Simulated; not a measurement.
Single-point calculation, with input and output: InP3

InP3 (R-3m, 8 atoms in the cell), computed with DFT PBEsol, scalar-relativistic, plane waves, PAW, no spin polarisation.

The structure derives from an entry of the Crystallography Open Database. It belongs to a series of runs on one base structure; here: the database's cell and atoms. Figures and captions count atoms from 1; the log counts them from 0 in places.

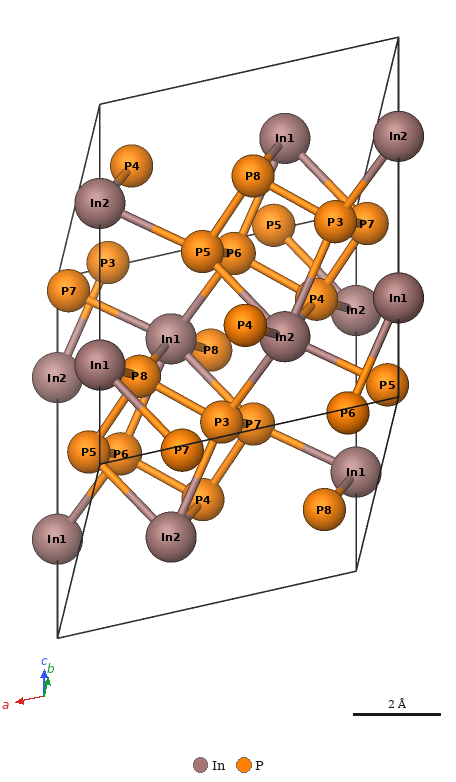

Figure 1. The input geometry (ball-and-stick view of the cell 3 times as large as that of the calculation, set on its symmetry axes, seen at an oblique angle; atoms are numbered from 1 in the order of the input). An atom can appear more than once, as a periodic image.

**Input file**
```yaml
crystal:
  lattice:
    - [3.7245, 2.1503410776, 3.295]
    - [-3.7245, 2.1503410776, 3.295]
    - [0.0, -4.3006821552, 3.295]
  atoms:
    - { symbol: In, position: [0.2755, 0.2755, 0.2755] }
    - { symbol: In, position: [0.7245, 0.7245, 0.7245] }
    - { symbol: P, position: [0.7963, 0.2414, 0.7963] }
    - { symbol: P, position: [0.7963, 0.7963, 0.2414] }
    - { symbol: P, position: [0.2414, 0.7963, 0.7963] }
    - { symbol: P, position: [0.2037, 0.7586, 0.2037] }
    - { symbol: P, position: [0.7586, 0.2037, 0.2037] }
    - { symbol: P, position: [0.2037, 0.2037, 0.7586] }
basis:
  ecutwfc: 420
kpoints:
  mp_grid: { grid: [6, 6, 6] }
hamiltonian:
  xc: pbesol
scf:
  occupations: { method: gaussian, width: 0.1 }
output:
  forces: true
  stress: true
  eigenvalues: true
  populations: true
```

Hardware: 2 threads of Arm Neoverse V2, 24 GiB of memory available, shared host.

Command:
```bash
dft run input.yaml --threads 2 --pin off --max-ram 5120MiB --backend cpu --events-out ev --progress --plain --runs-dir out
```

**The program's output**
```
Engine: dft, aarch64-unknown-linux-gnu
Pseudopotentials: kind: paw
Pseudopotential: In, paw, valence charge 13, recommended cutoff 420 eV (normal), In.paw
Pseudopotential: P, paw, valence charge 5, recommended cutoff 420 eV (normal), P.paw
Functional definition: PBEsol
  exchange = pbesol_x
  correlation = pbesol_c
Crystal: 8 atoms, lattice volume = 158.337 Å³
Basis set: ecut = 420 eV, 3089 PW (Γ), exchange–correlation on 80×80×80 points (8 copies of the dense FFT grid, shifted against one another)
Bands: 36, of which v1, the nominal top of the filled ones, is band 28 counted from 1 (27 counted from 0)
Symmetry: 12 space group operations
Space group: R-3m (ITA 166), of the structure as read, at distance tolerance 5.4e-5 Å
k-points: 32 of 216
Non-local potential: In, projectors of the file, l = 0: 2, l = 1: 2, l = 2: 2, l = 3: 2
Non-local potential: P, projectors of the file, l = 0: 2, l = 1: 2, l = 2: 2
PAW form: soft (Blöchl's): semilocal exchange-correlation on the pseudo side does not see the compensation charge
PAW frozen core: In, regenerated for the run's functional, and the local potential with it (the file was generated under x = pbe(κ = 0.804, μ = 0.2195149727645171), c = pbe(β = 0.06672455060314922))
PAW frozen core: P, regenerated for the run's functional, and the local potential with it (the file was generated under x = pbe(κ = 0.804, μ = 0.2195149727645171), c = pbe(β = 0.06672455060314922))
PAW one-centre angular grid: In, 590 points (default); XC on 64 Gauss nodes
PAW one-centre angular grid: P, 110 points (default); XC on 64 Gauss nodes
Initial density: superposition of atomic densities (neutral atoms: chi_scale 0, normalization atom), corrected by the library's trained network
Initial wavefunctions: pseudopotential atomic-orbital guess
Functional: x = pbesol(κ = 0.804, μ = 0.12345679012345678), c = pbesol(β = 0.046)
SCF iter   1: F=—  HF=-15491.873920 eV  |F-HF|=—  |Δ(HF+E_count)|=         —  Δρ=4.43e-3  dr2=4.13e-2  ethr=1.77e-3  ⟨swp⟩=9.4  Hψ=6302  notcnv=0
preconditioner: auto → Kerker (q_TF=auto, 2.294 Å⁻¹)  [metal: Δε(μ)=0.081 eV  Ē_g=11.614 eV  σ=0.100 eV  W_gap=0.39  n_scr=26 (ndim 8)  ℏωp=22.1 eV  f_vac=0.000  D(μ)=1.05/eV (n_scr^D=0)]
SCF iter   2: F=—  HF=-15491.866948 eV  |F-HF|=—  |Δ(HF+E_count)|=   6.97e-3  Δρ=2.60e-3  dr2=1.49e-2  ethr=7.38e-5  ⟨swp⟩=2.0  Hψ=1794  notcnv=0  defer=1
SCF iter   3: F=—  HF=-15491.863268 eV  |F-HF|=—  |Δ(HF+E_count)|=   3.68e-3  Δρ=4.99e-4  dr2=3.53e-4  ethr=2.66e-5  ⟨swp⟩=2.5  Hψ=1855  notcnv=0  defer=1
SCF iter   4: F=—  HF=-15491.863282 eV  |F-HF|=—  |Δ(HF+E_count)|=   1.41e-5  Δρ=1.51e-4  dr2=4.99e-5  ethr=6.30e-7  ⟨swp⟩=2.3  Hψ=2094  notcnv=0  defer=1
SCF iter   5: F=—  HF=-15491.863290 eV  |F-HF|=—  |Δ(HF+E_count)|=   8.65e-6  Δρ=7.32e-5  dr2=1.15e-5  ethr=8.91e-8  ⟨swp⟩=2.2  Hψ=1986  notcnv=0  defer=1
SCF iter   6: F=—  HF=-15491.863293 eV  |F-HF|=—  |Δ(HF+E_count)|=   2.36e-6  Δρ=1.77e-5  dr2=8.23e-7  ethr=2.06e-8  ⟨swp⟩=2.1  Hψ=1967  notcnv=0  defer=1
SCF iter   7: F=-15491.863293 eV  HF=-15491.863293 eV  |F-HF|=3.86e-9  |Δ(HF+E_count)|=   2.93e-7  Δρ=4.46e-6  dr2=6.48e-8  ethr=1.79e-10  ⟨swp⟩=12.4  Hψ=6061  notcnv=0
SCF 1 converged in 7 iterations: F = -15491.863293 eV  dr2 = 6.48e-8
  greatest PAW one-centre occupation: 0.983 electrons in one spin orbital (limit 2), on the In atom at site 1 (counted from 0), in its partial waves of l = 2
SCF converged after 7 iterations
Free energy (F): -15491.863293 eV
Harris-Foulkes:  -15491.863293 eV  (|F-HF|=3.86e-9)
Internal energy: -15491.858249 eV  (E = F + TS)
E sigma→0 (E₀):  -15491.860771 eV
Entropy (-TS):   -0.005044 eV (-0.630 meV/atom)
Fermi energy:    8.344926 eV
--- Per-component energies (eV) ---
  E_band       = -17.188069
  E_kinetic    = 907.936565
  E_local      = -2851.191821  (includes V_loc(G=0)·N_el)
  E_nonlocal   = 941.984935
  E_hartree    = 1100.560336
  E_xc         = -792.964531
  E_vxc        = -564.089430  (∫ρ·V_xc dr)
  E_paw        = -11493.845175  (= ΣΔE_a)
  E_vpaw       = -652.951461  (= ΣTr[D̂ρ^β])
  E_aug_tail   = 0.000068  (compensation charges beyond the density's cutoff)
  E_ewald      = -3305.087006
  E_core_change = 0.748381  (= ΣΔE_core)
  E_smearing   = -0.005044  (= −TS)
  E_closure    = 0.000000  (closes the sum)
  Σ components = -15491.863293   (vs F -15491.863293, Δ=0.00e0)
--- Forces (eV/Å), atoms counted from 1 ---
  atom   1  In     0.00000000    -0.00000000    -0.11851495
  atom   2  In     0.00000000     0.00000000     0.11851495
  atom   3  P     -0.03598143     0.02077389    -0.17146482
  atom   4  P     -0.00000000    -0.04154778    -0.17146482
  atom   5  P      0.03598143     0.02077389    -0.17146482
  atom   6  P      0.03598143    -0.02077389     0.17146482
  atom   7  P     -0.03598143    -0.02077389     0.17146482
  atom   8  P      0.00000000     0.04154778     0.17146482
  max |Σ_I F_I| component: 2.78e-17 eV/Å
--- Stress (GPa, compression-positive) ---
       -0.193676       0.000000       0.000000
        0.000000      -0.193676       0.000000
        0.000000       0.000000      -0.076777
  P = ⅓ Tr σ = -0.1547 GPa (-1.547 kbar)
--- Band table (eV; the first three rows and the last of 32) ---
  k-point 0: bands = ["-6.0755", "-6.0755", "-5.9380", "-5.9380", "-5.9004", "-5.8538", "-5.8365", "-5.8235", "-5.8235", "-5.7999", "-5.7999", "-3.1070", "-3.1070", "0.0799", "0.0799", "0.5551", "1.6286", "3.2982", "3.2982", "3.9538", "4.9248", "4.9248", "5.1922", "6.1535", "6.1535", "6.3164", "7.6421", "7.6421", "8.1281", "8.2274", "10.3067", "10.6282", "10.6282", "11.9663", "12.9629", "12.9629"]
  k-point 1: bands = ["-6.0976", "-6.0656", "-5.9439", "-5.9352", "-5.8728", "-5.8545", "-5.8230", "-5.8222", "-5.8093", "-5.8025", "-5.7284", "-3.3197", "-3.0765", "-0.1848", "-0.0176", "0.7587", "1.9598", "3.0974", "3.3932", "4.0269", "4.7305", "5.0111", "5.3881", "5.6320", "6.0387", "6.6207", "7.2516", "7.4604", "8.1257", "9.4075", "10.5797", "10.9102", "11.0965", "12.1519", "12.3859", "13.1981"]
  k-point 2: bands = ["-6.1105", "-6.0417", "-5.9598", "-5.9318", "-5.8666", "-5.8548", "-5.8208", "-5.8187", "-5.8094", "-5.8090", "-5.4539", "-3.7940", "-3.0102", "-0.3469", "-0.2251", "0.8020", "2.5580", "3.0711", "3.6891", "3.8262", "4.2656", "4.7894", "5.6775", "5.7559", "5.8354", "6.6226", "7.0747", "7.1411", "9.1139", "10.2479", "10.8866", "11.5684", "11.7142", "11.7279", "12.6496", "12.8452"]
  k-point 31: bands = ["-6.0191", "-5.9322", "-5.9322", "-5.9100", "-5.9100", "-5.8457", "-5.8442", "-5.8442", "-5.8166", "-5.8166", "-4.7526", "-3.5330", "-3.5330", "-1.1953", "-1.1953", "-0.0028", "1.0864", "1.2695", "4.9268", "5.4670", "5.4670", "6.5711", "6.5711", "7.3154", "8.3752", "8.3752", "8.5672", "8.5672", "9.8999", "10.0329", "10.0329", "10.3019", "10.3019", "10.4068", "10.5987", "11.3460"]
--- Löwdin populations: 8 sites ---
  site symbol       q [e]
     0     In     12.9068
     1     In     12.9068
     2      P      4.9623
     3      P      4.9623
     4      P      4.9623
     5      P      4.9623
     6      P      4.9623
     7      P      4.9623
  spilling = 0.007375 (of n_electrons = 56.000000)
```

**File populations.tsv**
```
# site	symbol	l	j	q
# orbitals = lowdin
# n_electrons = 56.000000
# spilling = 0.007375
0	In	0_5S	-	1.157950
0	In	1_5P	-	1.765805
0	In	2_4D	-	9.982996
1	In	0_5S	-	1.157950
1	In	1_5P	-	1.765805
1	In	2_4D	-	9.982996
2	P	0_3S	-	1.539335
2	P	1_3P	-	3.422916
3	P	0_3S	-	1.539335
3	P	1_3P	-	3.422916
4	P	0_3S	-	1.539335
4	P	1_3P	-	3.422916
5	P	0_3S	-	1.539335
5	P	1_3P	-	3.422916
6	P	0_3S	-	1.539335
6	P	1_3P	-	3.422916
7	P	0_3S	-	1.539335
7	P	1_3P	-	3.422916
```

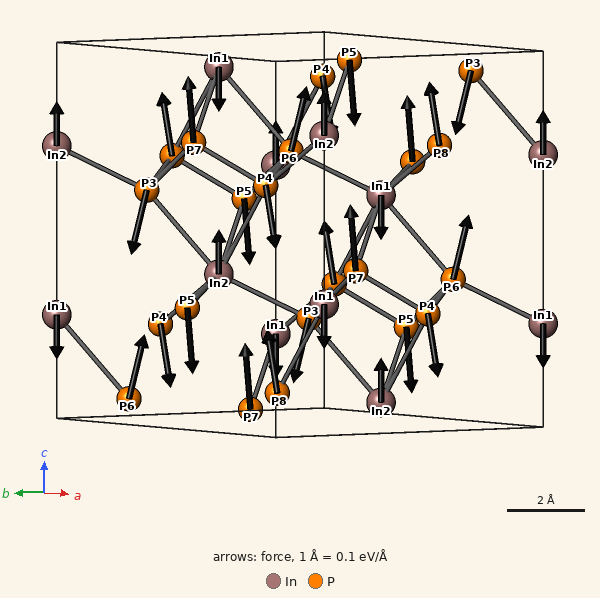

Figure 2. Forces on the atoms as black arrows (ball-and-stick view of the cell 3 times as large as that of the calculation, set on its symmetry axes, seen at an oblique angle; atoms are numbered from 1 in the order of the input). The largest act on all 6 P atoms (0.18 eV/Å); In1, In2 (0.12 eV/Å). The geometry is not a stationary point of this energy.

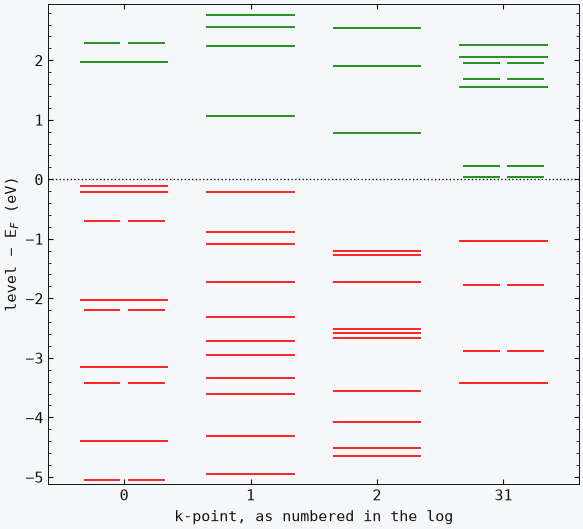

Figure 3. Kohn–Sham levels near the Fermi level (dotted) at the few k-points that the log prints; levels within 0.02 eV of each other stand side by side. The system is metallic on the full mesh.

**Results in brief**

| quantity | value |
| --- | --- |
| outcome | converged |
| space group (tolerance 0.01 Å) | R-3m (166) |
| electrons treated | 56 |
| free energy | −15491.8633 eV |
| Fermi energy | 8.345 eV |
| gap on the k-point mesh | none (metallic) |
| pressure | −0.15 GPa |
| largest force (length of the vector) | 0.176 eV/Å |
| wall time | 6.7 s (CPU time 13 s) |
| peak memory | 0.48 GiB |
